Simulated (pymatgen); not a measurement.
# Replacing Li by Rb in LiMoP₂O₇: what the powder lines tell

LiMoP₂O₇, monoclinic, space group P2₁ (No. 4), with a = 4.898 Å, b = 8.392 Å, c = 7.034 Å and β = 109.3°. Kinematic patterns for Cu Kα₁ radiation (1.5406 Å), with 5 %, 20 % and 30 % of the Li atoms replaced at random by Rb. Each pattern is scaled to its strongest line.

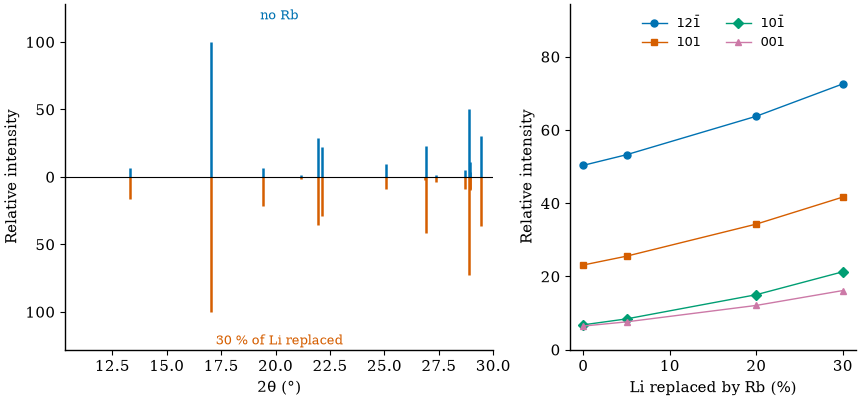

(121̄) at 28.87° changes most, from 50 % of the strongest line to 73 %. Rb has 37 electrons, Li 3, so the site scatters X-rays more strongly, and lines in which it adds to or cancels the other atoms grow or fade. The cell was kept fixed, so the lines stay where they are; in a real solid solution the lattice constants would change too and shift them.

Unless a measurement is named, the values are calculated.

Measured cost of the runs behind these results (pymatgen, X-ray powder pattern, LiMoP2O7): 4 runs, 1.4 to 1.5 s each, on 1 thread of Arm Neoverse V1, shared host.
